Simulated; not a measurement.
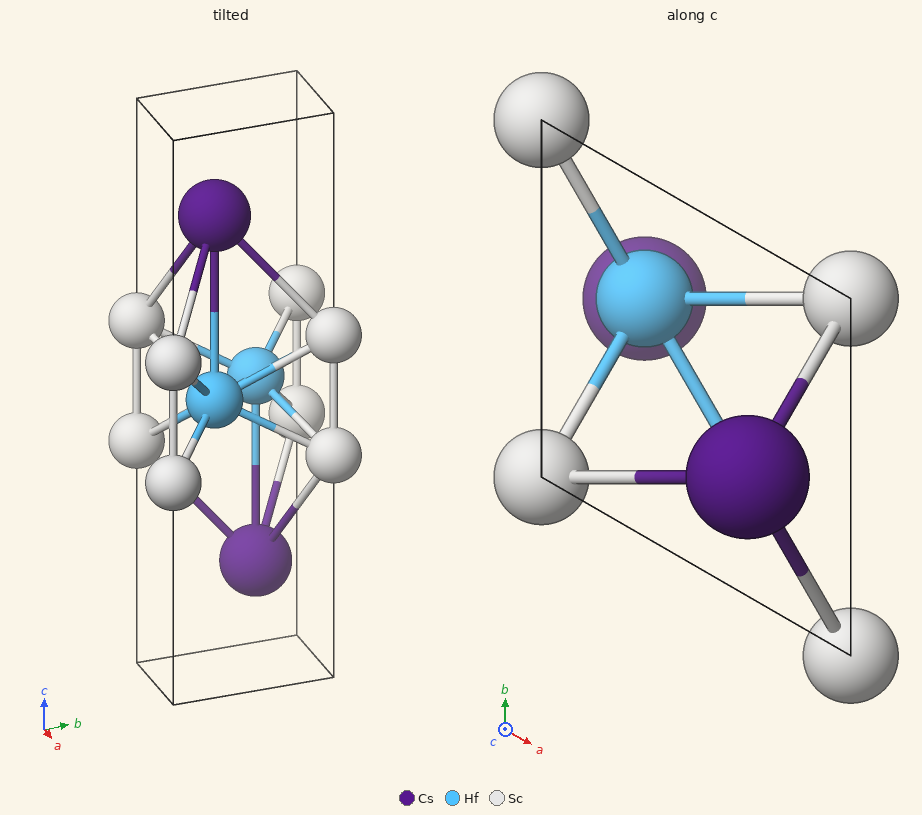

The image is a ball-and-stick drawing of a crystal, viewed slightly off an axis and along the c axis. The wireframe shows the conventional unit cell. Cell: a = 4.90 Å, b = 4.90 Å, c = 13.49 Å, α = 90.00°, β = 90.00°, γ = 120.00°.

Starting structure: a structure type filled with these elements by a generator (whether the compound takes this form wasn't checked). Earlier steps of the study may have refined or changed the cell and positions. It went into a calculation with the program.

Question: Give a description of the structure.

Answer: The material is CsHfSc. The structure has P-3m1 (No. 164) symmetry and a primitive hexagonal lattice. Cell content 2 Cs, 2 Hf, 2 Sc; Z = 2. Each Cs has three Sc and one Hf (about 4.1 Å to Sc, 4.4 Å to Hf). Hf bonds to six Sc, three Hf and one Cs (about 3.2 Å to Sc, 2.8 Å to Hf, 4.4 Å to Cs). Sc is coordinated by six Hf, three Cs and one Sc (about 3.2 Å to Hf, 4.1 Å to Cs, 2.9 Å to Sc). The bonds build CsHfSc layers parallel to (001).

Computational set-up: DFT PBE, scalar-relativistic, plane waves, PAW, a 420 eV plane-wave basis, k-points on a 9×9×4 grid, Gaussian smearing of 0.1 eV, no spin polarisation.

Question: Metal or not?

Answer: A metal: bands cross the Fermi level.

Question: What charge does Bader's analysis assign to each element?

Answer: Cs +0.27 e; Hf -1.06 e; Sc +0.79 e.

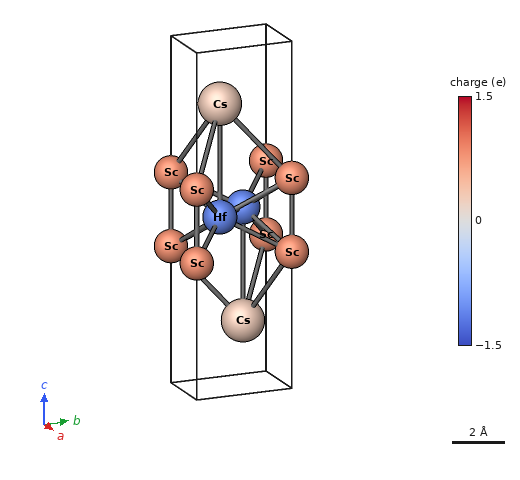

The atoms coloured by those charges. The run's cell of 6 atoms is drawn.

Question: Does the calculation find this structure at rest?

Answer: Yes. All forces vanish to within 0.01 eV/Å. The pressure is 0.0 GPa, close to zero.

The PBE single point behind this (6 atoms in its input) needed 2.4 min of wall time on one thread of Intel Xeon Platinum 8488C (Sapphire Rapids), with a peak memory of 1.5 GiB. Command: `dft run input.yaml --threads 1 --pin off --max-ram 2560MiB --backend cpu --events-out ev --progress --plain --runs-dir out`. The host was shared with other jobs. The program was a development build.
